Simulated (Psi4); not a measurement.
# C3H8 (propane) at wB97M-V/def2-SVP

Aim: the vertical ionisation energy of C3H8 (propane) at wB97M-V/def2-SVP, from 2 runs. The job is set up through a Python script.

The calculation is run with Psi4 1.11.

1 further run of the same task is left out (set aside as unsound or not needed).

**What was measured.**

From NIST CCCBDB, for the gas: dipole moment 0.08 D.

How close the calculation comes is told below.

## Step 1: Starting point

The species is C3H8 (11 atoms), meant as a singlet with charge 0. SMILES: `CCC`. Geometry: relaxed at PBE0-D4/def2-TZVP.

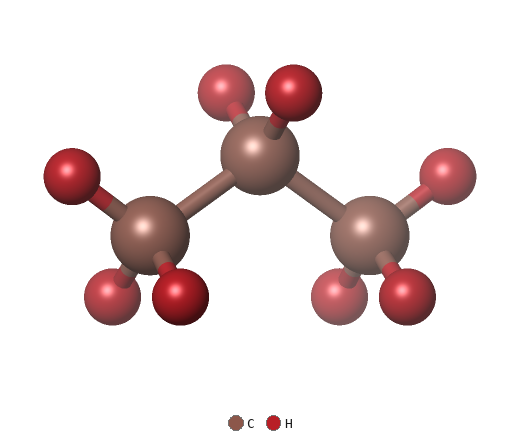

Viewed from a chosen angle; carbon brown, hydrogen red.

## Step 2: A single-point energy at wB97M-V/def2-SVP

c3h8.xyz

```xyz
11
C3H8
C     -0.832500     0.724300    -0.658500
C     -0.124000     0.185100     0.572600
C      0.924300    -0.861400     0.234500
H     -1.340400    -0.077400    -1.202300
H     -0.122300     1.189000    -1.348600
H     -1.581700     1.475200    -0.396800
H      0.347000     1.012100     1.114700
H     -0.861000    -0.244700     1.259400
H      1.423000    -1.237800     1.130800
H      1.692700    -0.448800    -0.425700
H      0.475000    -1.715700    -0.280200
```

job.py

```python
import psi4

psi4.set_memory('1600 MB')
psi4.set_num_threads(1)
psi4.set_output_file('psi4.out', False)

with open('c3h8.xyz') as f:
    atoms = ''.join(f.readlines()[2:])
mol = psi4.geometry('0 1\n' + atoms + 'symmetry c1\nno_reorient\nno_com')

psi4.set_options({
    'puream': True,
    'e_convergence': 1e-09,
    'd_convergence': 1e-08,
    'scf_type': 'pk',
    'dft_radial_points': 99,
    'dft_spherical_points': 590,
})

result, w = psi4.energy("wb97m-v/def2-SVP", return_wfn=True)
print(f'total energy {result:.8f} hartree = {result * 27.211386:.5f} eV')
```

Run with:

```
$ python job.py
```

psi4.out:

```text
[...]
  Running in c1 symmetry.
[...]
  Nuclear repulsion =   82.789000547304880
[...]
  Multiplicity = 1
[...]
  Nalpha       = 13
  Nbeta        = 13
[...]
    Number of basis functions: 82
[...]
   @RKS iter   1:  -118.76748105024288   -3.32183e-01   7.05567e-03 DIIS/ADIIS
[...]
   @RKS iter  10:  -118.95999448845363   -4.70379e-12   3.01434e-09 DIIS
[...]
    Orbital Energies [Eh]
    ---------------------
    Doubly Occupied:
       1A    -10.347891     2A    -10.341567     3A    -10.341550
       4A     -0.894651     5A     -0.788466     6A     -0.688461
       7A     -0.561928     8A     -0.540627     9A     -0.498443
      10A     -0.477116    11A     -0.433852    12A     -0.431536
      13A     -0.419333
[...]
  @RKS Final Energy:  -118.95999448845363
   => Energetics <=
    Nuclear Repulsion Energy =             82.7890005473048802
    One-Electron Energy =                -321.9035195409827566
    Two-Electron Energy =                 133.1249397469736948
    DFT Exchange-Correlation Energy =     -13.0725084929305400
    Empirical Dispersion Energy =           0.0000000000000000
    VV10 Nonlocal Energy =                  0.1020932511810847
    Total Energy =                       -118.9599944884536313
[...]
 Multipole Moments:
 ------------------------------------------------------------------------------------
     Multipole            Electronic (a.u.)      Nuclear  (a.u.)        Total (a.u.)
 ------------------------------------------------------------------------------------
 L = 1.  Multiply by 2.5417464519 to convert [e a0] to [Debye]
 Dipole X            :          0.2997389           -0.3040569           -0.0043181
 Dipole Y            :         -0.4469266            0.4533453            0.0064187
 Dipole Z            :         -1.3840958            1.4038775            0.0197818
 Magnitude           :                                                    0.0212406
[...]
```

Standard output:

```text
total energy -118.95999449 hartree = -3237.06633 eV
```

Run time: 2.6 min. Hardware: 1 thread of Intel Xeon 6975P-C (Granite Rapids), shared host; peak memory 1.1 GiB.

## Step 3: The doublet cation, same level

c3h8.py

```python
import psi4

psi4.set_memory(1600000000)
psi4.set_num_threads(1)
psi4.set_output_file('output.dat', False)

m = psi4.geometry("""
1 2
C     -0.832500     0.724300    -0.658500
C     -0.124000     0.185100     0.572600
C      0.924300    -0.861400     0.234500
H     -1.340400    -0.077400    -1.202300
H     -0.122300     1.189000    -1.348600
H     -1.581700     1.475200    -0.396800
H      0.347000     1.012100     1.114700
H     -0.861000    -0.244700     1.259400
H      1.423000    -1.237800     1.130800
H      1.692700    -0.448800    -0.425700
H      0.475000    -1.715700    -0.280200
symmetry c1
""")

options = {'reference': 'uks', 'puream': True, 'e_convergence': 1e-09, 'd_convergence': 1e-08, 'scf_type': 'pk', 'dft_radial_points': 99, 'dft_spherical_points': 590, 'maxiter': 100}
psi4.set_options(options)

E, wfn = psi4.energy('wb97m-v/def2-SVP', return_wfn=True)
print(f'total energy {E:.8f} hartree = {E * 27.211386:.5f} eV')
```

Run with:

```
$ python c3h8.py
```

output.dat:

```text
[...]
  Running in c1 symmetry.
[...]
  Nuclear repulsion =   82.789000547304880
[...]
  Multiplicity = 2
[...]
  Nalpha       = 13
  Nbeta        = 12
[...]
    Number of basis functions: 82
[...]
   @UKS iter   1:  -118.42774210504493    7.55633e-03   5.12930e-03 DIIS/ADIIS
[...]
   @UKS iter  21:  -118.52987273820767    4.27619e-10   7.54032e-09 DIIS
[...]
   @S^2 Observed:                7.523729156E-01
[...]
    Orbital Energies [Eh]
    ---------------------
    Alpha Occupied:
       1A    -10.640558     2A    -10.590239     3A    -10.590204
       4A     -1.167226     5A     -1.039130     6A     -0.963767
       7A     -0.844142     8A     -0.787698     9A     -0.753804
      10A     -0.731861    11A     -0.698493    12A     -0.692912
      13A     -0.677448
    Alpha Virtual:
      14A     -0.076762    15A     -0.034537    16A     -0.025050
      17A     -0.012646    18A      0.014612    19A      0.017509
      20A      0.040998    21A      0.043137    22A      0.061340
      23A      0.101250    24A      0.245761    25A      0.254924
[...]
  @UKS Final Energy:  -118.52987273820767
   => Energetics <=
    Nuclear Repulsion Energy =             82.7890005473048802
    One-Electron Energy =                -315.1898475817234839
    Two-Electron Energy =                 126.6574837008809027
    DFT Exchange-Correlation Energy =     -12.8855807075257172
    Empirical Dispersion Energy =           0.0000000000000000
    VV10 Nonlocal Energy =                  0.0990713028557484
    Total Energy =                       -118.5298727382076720
[...]
 Multipole Moments:
 ------------------------------------------------------------------------------------
     Multipole            Electronic (a.u.)      Nuclear  (a.u.)        Total (a.u.)
 ------------------------------------------------------------------------------------
 L = 1.  Multiply by 2.5417464519 to convert [e a0] to [Debye]
 Dipole X            :         -0.1251982            0.0905075           -0.0346907
 Dipole Y            :          0.1867677           -0.1348804            0.0518872
 Dipole Z            :          0.5784401           -0.4174067            0.1610334
 Magnitude           :                                                    0.1727064
[...]
```

On the terminal:

```text
total energy -118.52987274 hartree = -3225.36212 eV
```

Run time: 5.7 min. Hardware: 1 thread of Intel Xeon 6975P-C (Granite Rapids), shared host; peak memory 1.1 GiB.

## Step 4: Results

Level: wB97M-V/def2-SVP.

| quantity | value |
| --- | --- |
| singlet C3H8: total energy | -118.95999 Eh |
| singlet C3H8: dipole moment | 0.05 D |
| singlet C3H8: HOMO energy | -11.41 eV |
| singlet C3H8: LUMO energy | 3.57 eV |
| singlet C3H8: HOMO–LUMO gap | 14.98 eV |
| doublet cation: total energy | -118.52987 Eh |
| doublet cation: HOMO energy (highest over α and β) | -18.36 eV |
| doublet cation: LUMO energy (lowest over α and β) | -12.01 eV |
| doublet cation: ⟨S²⟩ | 0.752 |
| vertical ionisation energy (to the doublet cation) | 11.704 eV |

In words: Removing an electron at fixed nuclei costs 11.70 eV (1129 kJ/mol). −ε(HOMO) before ionisation, 11.41 eV, is 0.29 eV below this ionisation energy. At wB97M-V/def2-SVP: The measured dipole moment is 0.08 D (NIST CCCBDB); the computed value is 0.03 D (33 %) too low.
